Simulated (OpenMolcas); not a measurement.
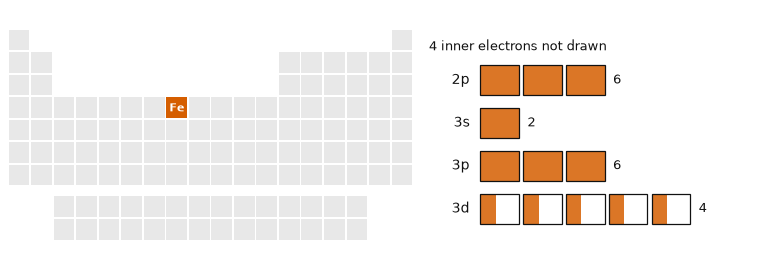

Fig. 1: Left, the place of iron in the periodic table; right, the outer shells of the leading configuration of the lowest level: a box for each of the 2l + 1 orbitals, shaded by the share of the shell that is filled, with the electron count at the right.

## Run report: Fe⁴⁺, multiconfigurational calculation (part 1 of 2)

System: Fe⁴⁺, among 5 point charges of −2.5 e at 2.08 Å, square pyramid (C4v), axial distortion 1.01, whose field is part of the energies.
Method: state-averaged CASSCF, active space 4 electrons in the shell 3d, basis ANO-RCC-VDZP, DKH2 scalar Hamiltonian, spin-orbit coupling by RASSI with atomic mean-field integrals (OpenMolcas).

Input:
```
&GATEWAY
Coord
1

Fe 0.0 0.0 0.0
Basis=ANO-RCC-VDZP
Group=NoSym
NoMove
AngMom=0.0 0.0 0.0
AMFI
XField
5 Angstrom 0
2.080000 0.000000 0.000000 -2.500000
0.000000 2.080000 0.000000 -2.500000
-2.080000 0.000000 0.000000 -2.500000
0.000000 -2.080000 0.000000 -2.500000
0.000000 0.000000 2.100800 -2.500000
&SEWARD
&RASSCF
FileOrb=start.orb
Symmetry=1
Spin=5
nActEl=4 0 0
Inactive=9
Ras2=5
CIRoot=5 5 1
SDav=5
CIMx=300
Iter=120 100
PrWF=0.3
OrbListing=Nothing
MaxOrb=0
>>> COPY $Project.JobIph JOB001
&RASSCF
FileOrb=start.orb
Symmetry=1
Spin=3
nActEl=4 0 0
Inactive=9
Ras2=5
CIRoot=45 45 1
SDav=45
CIMx=300
Iter=120 100
PrWF=0.3
OrbListing=Nothing
MaxOrb=0
>>> COPY $Project.JobIph JOB002
&RASSCF
FileOrb=start.orb
Symmetry=1
Spin=1
nActEl=4 0 0
Inactive=9
Ras2=5
CIRoot=50 50 1
SDav=50
CIMx=300
Iter=120 100
PrWF=0.3
OrbListing=Nothing
MaxOrb=0
>>> COPY $Project.JobIph JOB003
&RASSI
NrOfJobIphs=3 5 45 50
1 2 3 4 5
1 2 3 4 5 6 7 8 9 10 11 12 13 14 15 16 17 18 19 20 21 22 23 24 25 26 27
28 29 30 31 32 33 34 35 36 37 38 39 40 41 42 43 44 45
1 2 3 4 5 6 7 8 9 10 11 12 13 14 15 16 17 18 19 20 21 22 23 24 25 26 27
28 29 30 31 32 33 34 35 36 37 38 39 40 41 42 43 44 45 46 47 48 49 50
IphNames
JOB001
JOB002
JOB003
EJob
SpinOrbit
DIPRint=1.0
SOCoupling=1000.0
Subsets=2
Property=9
'ANGMOM' 1 'ANGMOM' 2 'ANGMOM' 3 'MLTPL  1' 1 'MLTPL  1' 2 'MLTPL  1' 3
'AMFI' 1 'AMFI' 2 'AMFI' 3
SOProperty=3
'ANGMOM' 1 'ANGMOM' 2 'ANGMOM' 3
```

The file start.orb holds starting orbitals from an earlier step. A driver script formed the levels outside the program, from RASSI's spin-orbit matrix and the active-space energies, averaged over the components of each term or state.

Hardware: 1 thread of Intel Xeon (Sapphire Rapids), 16 GiB of memory available, shared host.

Command:
```bash
OMP_NUM_THREADS=1 MOLCAS_MEM=1689 MOLCAS_PROJECT=a pymolcas a.inp > a.log  # once for each step of the input, in one work folder
```

Output (extracts):
```
--- SEWARD ---
Basis set label: FE.ANO-RCC...5S4P2D1F.

      Electronic valence basis set:
      ------------------
      Associated Effective Charge  26.000000 au
      Associated Actual Charge     26.000000 au
      Nuclear Model: Point charge

      Shell  nPrim  nBasis  Cartesian Spherical Contaminant
         s      21       5        X
         p      15       4        X
         d      10       2                 X
         f       6       1                 X
                  Relativistic Douglas-Kroll-Hess integrals:
                    - DKH order of Hamiltonian: 2
                    - DKH order of Properties : 0
                  Atomic mean-field integrals
--- RASSCF ---
Wave function specifications:
      -----------------------------

      Number of closed shell electrons          18
      Number of electrons in active shells       4
      Max number of holes in RAS1 space          0
      Max nr of electrons in RAS3 space          0
      Number of inactive orbitals                9
      Number of active orbitals                  5
      Number of secondary orbitals              20
      Spin quantum number                      2.0
      State symmetry                             1
Orbital specifications:
      -----------------------

      Symmetry species                           1
                                                 a
      Frozen orbitals                            0
      Inactive orbitals                          9
      Active orbitals                            5
      RAS1 orbitals                              0
      RAS2 orbitals                              5
      RAS3 orbitals                              0
      Secondary orbitals                        20
      Deleted orbitals                           0
      Number of basis functions                 34
      Number of CSFs                             5
      Number of root(s) required                 5
      Iter CI   SX   CI       RASSCF       Energy    max ROT     max BLB   max BLB  Level Ln srch  Step   QN
          iter iter root      energy       change     param      element    value   shift minimum  type update
 Nr of preliminary CI iterations:   1
      Total energies have been shifted. Add                -1000.00 au
        1   1    8    0  -279.60560650    0.00E+00   2.40E-01*   7  20 1 -6.59E-01*  0.00   0.00    SX    NO
        2   1    8    0  -280.18974638   -5.84E-01*  3.77E-02    9  22 1  2.40E-01*  0.00   0.00    SX    NO
        3   1    8    0  -280.20567585   -1.59E-02* -3.17E-02    7  20 1 -3.91E-02*  0.00   0.00    SX    NO
        4   1    8    0  -280.20759656   -1.92E-03*  2.44E-02    9  22 1  2.63E-02*  0.00   0.00    SX    NO
        5   1    7    0  -280.20802066   -4.24E-04*  9.47E-03    7  20 1 -1.33E-02*  0.00   0.60    LS   YES
        6   1    7    0  -280.20837828   -3.58E-04*  4.87E-03    9  22 1  2.24E-03*  0.00   1.03    QN   YES
        7   1    7    0  -280.20838441   -6.13E-06*  2.05E-03   12  16 1 -1.80E-03*  0.00   0.58    LS   YES
        8   1    6    0  -280.20839169   -7.28E-06*  3.99E-04    9  22 1  2.73E-04*  0.00   1.01    QN   YES
        9   1    6    0  -280.20839192   -2.30E-07*  1.09E-04   12  19 1  8.74E-05   0.00   0.87    QN   YES
       10   1    5    0  -280.20839194   -1.83E-08*  9.16E-06   12  25 1 -1.46E-05   0.00   0.91    QN   YES
       11   1    4    0  -280.20839194   -5.04E-10   9.43E-07    9  12 1  2.17E-06   0.00   0.99    QN   YES
      Convergence after 11 iterations
       12   1    4    0  -280.20839194   -7.05E-12   9.43E-07    9  12 1  8.10E-07   0.00   0.99    QN   YES
      Natural orbitals and occupation numbers for root  1
      sym 1:   1.000000  -0.000000   1.000000   1.000000   1.000000
      Natural orbitals and occupation numbers for root  2
      sym 1:   0.000000   1.000000   1.000000   1.000000   1.000000
      Natural orbitals and occupation numbers for root  3
      sym 1:   0.000000   1.000000   1.000000   1.000000   1.000000
::    RASSCF root number  1 Total energy:  -1280.22634716
::    RASSCF root number  2 Total energy:  -1280.21670273
::    RASSCF root number  3 Total energy:  -1280.19982084
::    RASSCF root number  4 Total energy:  -1280.19982084
::    RASSCF root number  5 Total energy:  -1280.19926812
--- RASSCF ---
Wave function specifications:
      -----------------------------

      Number of closed shell electrons          18
      Number of electrons in active shells       4
      Max number of holes in RAS1 space          0
      Max nr of electrons in RAS3 space          0
      Number of inactive orbitals                9
      Number of active orbitals                  5
      Number of secondary orbitals              20
      Spin quantum number                      1.0
      State symmetry                             1
Orbital specifications:
      -----------------------

      Symmetry species                           1
                                                 a
      Frozen orbitals                            0
      Inactive orbitals                          9
      Active orbitals                            5
      RAS1 orbitals                              0
      RAS2 orbitals                              5
      RAS3 orbitals                              0
      Secondary orbitals                        20
      Deleted orbitals                           0
      Number of basis functions                 34
      Number of CSFs                            45
      Number of root(s) required                45
      Iter CI   SX   CI       RASSCF       Energy    max ROT     max BLB   max BLB  Level Ln srch  Step   QN
          iter iter root      energy       change     param      element    value   shift minimum  type update
 Nr of preliminary CI iterations:   1
      Total energies have been shifted. Add                -1000.00 au
        1   1    8    0  -280.02178442    0.00E+00  -1.56E-02   12  25 1 -1.70E-02*  0.00   0.00    SX    NO
        2   1    7    0  -280.02261568   -8.31E-04*  7.25E-03    7  22 1 -1.49E-02*  0.00   0.00    SX    NO
        3   1    7    0  -280.02273689   -1.21E-04*  5.05E-03    7  22 1  6.30E-03*  0.00   0.00    SX    NO
        4   1    6    0  -280.02276825   -3.14E-05*  3.58E-03    7  22 1 -3.39E-03*  0.00   0.00    SX    NO
        5   1    7    0  -280.02277817   -9.92E-06*  1.62E-03    7  22 1  1.83E-03*  0.00   0.61    QN   YES
        6   1    6    0  -280.02278523   -7.06E-06*  2.68E-04    7  22 1  1.36E-04*  0.00   0.99    QN   YES
        7   1    5    0  -280.02278526   -3.05E-08*  9.32E-05    7  22 1 -9.19E-05   0.00   0.63    QN   YES
        8   1    3    0  -280.02278528   -1.57E-08*  1.17E-06   12  19 1  7.22E-07   0.00   1.00    QN   YES
        9   1    2    0  -280.02278528    1.14E-12   1.62E-07    7  22 1  1.90E-07   0.00   0.21    QN   YES
      Convergence after  9 iterations
       10   1    2    0  -280.02278528   -5.00E-12   1.62E-07    7  22 1  6.48E-08   0.00   0.21    QN   YES
      Natural orbitals and occupation numbers for root  1
      sym 1:   1.040448   0.111098   0.939192   0.954631   0.954631
      Natural orbitals and occupation numbers for root  2
      sym 1:   1.007240   0.117874   0.705222   0.987251   1.182412
      Natural orbitals and occupation numbers for root  3
      sym 1:   1.007240   0.117874   0.705222   1.182412   0.987251
::    RASSCF root number  1 Total energy:  -1280.09879326
::    RASSCF root number  2 Total energy:  -1280.09861778
::    RASSCF root number  3 Total energy:  -1280.09861778
::    RASSCF root number  4 Total energy:  -1280.09703446
::    RASSCF root number  5 Total energy:  -1280.09134770
::    RASSCF root number  6 Total energy:  -1280.09056727
::    RASSCF root number  7 Total energy:  -1280.09056727
::    RASSCF root number  8 Total energy:  -1280.08999284
::    RASSCF root number  9 Total energy:  -1280.08792128
::    RASSCF root number 10 Total energy:  -1280.08075735
::    RASSCF root number 11 Total energy:  -1280.08075735
::    RASSCF root number 12 Total energy:  -1280.07811029
::    RASSCF root number 13 Total energy:  -1280.07740954
::    RASSCF root number 14 Total energy:  -1280.07740954
::    RASSCF root number 15 Total energy:  -1280.07386737
::    RASSCF root number 16 Total energy:  -1280.07286668
::    RASSCF root number 17 Total energy:  -1280.07181182
::    RASSCF root number 18 Total energy:  -1280.07181182
::    RASSCF root number 19 Total energy:  -1280.06514490
::    RASSCF root number 20 Total energy:  -1280.06199686
::    RASSCF root number 21 Total energy:  -1280.06199686
::    RASSCF root number 22 Total energy:  -1280.05959147
::    RASSCF root number 23 Total energy:  -1280.05756455
::    RASSCF root number 24 Total energy:  -1280.05756455
::    RASSCF root number 25 Total energy:  -1280.05654640
::    RASSCF root number 26 Total energy:  -1280.05469543
::    RASSCF root number 27 Total energy:  -1280.05235418
::    RASSCF root number 28 Total energy:  -1280.04959871
::    RASSCF root number 29 Total energy:  -1280.04702414
::    RASSCF root number 30 Total energy:  -1280.04702414
--- RASSCF ---
Wave function specifications:
      -----------------------------

      Number of closed shell electrons          18
      Number of electrons in active shells       4
      Max number of holes in RAS1 space          0
      Max nr of electrons in RAS3 space          0
      Number of inactive orbitals                9
      Number of active orbitals                  5
      Number of secondary orbitals              20
      Spin quantum number                      0.0
      State symmetry                             1
Orbital specifications:
      -----------------------

      Symmetry species                           1
                                                 a
      Frozen orbitals                            0
      Inactive orbitals                          9
      Active orbitals                            5
      RAS1 orbitals                              0
      RAS2 orbitals                              5
      RAS3 orbitals                              0
      Secondary orbitals                        20
      Deleted orbitals                           0
      Number of basis functions                 34
      Number of CSFs                            50
      Number of root(s) required                50
      Iter CI   SX   CI       RASSCF       Energy    max ROT     max BLB   max BLB  Level Ln srch  Step   QN
          iter iter root      energy       change     param      element    value   shift minimum  type update
 Nr of preliminary CI iterations:   1
      Total energies have been shifted. Add                -1000.00 au
        1   1    7    0  -279.93049044    0.00E+00  -7.40E-03   12  25 1 -8.09E-03*  0.00   0.00    SX    NO
        2   1    7    0  -279.93070844   -2.18E-04*  3.21E-03    7  22 1 -7.64E-03*  0.00   0.00    SX    NO
        3   1    7    0  -279.93073929   -3.09E-05*  2.08E-03    7  22 1  3.15E-03*  0.00   0.00    SX    NO
        4   1    7    0  -279.93074717   -7.88E-06*  1.32E-03    7  22 1 -1.67E-03*  0.00   0.00    SX    NO
        5   1    6    0  -279.93074948   -2.30E-06*  5.69E-04    7  22 1  8.73E-04*  0.00   0.63    QN   YES
        6   1    5    0  -279.93075067   -1.20E-06*  8.49E-05   12  16 1  3.95E-05   0.00   0.99    QN   YES
        7   1    5    0  -279.93075068   -3.18E-09   2.93E-05    7  22 1 -2.48E-05   0.00   0.64    QN   YES
      Convergence after  7 iterations
        8   1    5    0  -279.93075068   -1.45E-09   2.93E-05   12  19 1  1.18E-07   0.00   0.64    QN   YES
      Natural orbitals and occupation numbers for root  1
      sym 1:   1.209289   0.188812   0.759905   1.209289   0.632704
      Natural orbitals and occupation numbers for root  2
      sym 1:   1.040494   0.043943   0.790638   0.941130   1.183795
      Natural orbitals and occupation numbers for root  3
      sym 1:   1.040494   0.043943   0.941130   1.183795   0.790638
::    RASSCF root number  1 Total energy:  -1280.04185628
::    RASSCF root number  2 Total energy:  -1280.04121609
::    RASSCF root number  3 Total energy:  -1280.04121609
::    RASSCF root number  4 Total energy:  -1280.04033700
::    RASSCF root number  5 Total energy:  -1280.03082862
::    RASSCF root number  6 Total energy:  -1280.03082862
::    RASSCF root number  7 Total energy:  -1280.03080348
::    RASSCF root number  8 Total energy:  -1280.02857003
::    RASSCF root number  9 Total energy:  -1280.02804139
::    RASSCF root number 10 Total energy:  -1280.02445706
::    RASSCF root number 11 Total energy:  -1280.02340412
::    RASSCF root number 12 Total energy:  -1280.02340412
::    RASSCF root number 13 Total energy:  -1280.02005835
::    RASSCF root number 14 Total energy:  -1280.01904668
::    RASSCF root number 15 Total energy:  -1280.01826794
::    RASSCF root number 16 Total energy:  -1280.01826794
::    RASSCF root number 17 Total energy:  -1280.01632333
::    RASSCF root number 18 Total energy:  -1280.01423168
::    RASSCF root number 19 Total energy:  -1280.01162056
::    RASSCF root number 20 Total energy:  -1280.01004300
::    RASSCF root number 21 Total energy:  -1280.00906057
::    RASSCF root number 22 Total energy:  -1280.00906057
::    RASSCF root number 23 Total energy:  -1279.98820610
::    RASSCF root number 24 Total energy:  -1279.97347127
::    RASSCF root number 25 Total energy:  -1279.97178737
::    RASSCF root number 26 Total energy:  -1279.97176485
::    RASSCF root number 27 Total energy:  -1279.97176485
::    RASSCF root number 28 Total energy:  -1279.96648462
::    RASSCF root number 29 Total energy:  -1279.94497993
::    RASSCF root number 30 Total energy:  -1279.94095847
```

(Continued in part 2.) Outcome of the run: converged.

Timing: the OpenMolcas run behind this took 25 s (wall time) on one thread of Intel Xeon Platinum 8488C (Sapphire Rapids). The machine was shared with other jobs.
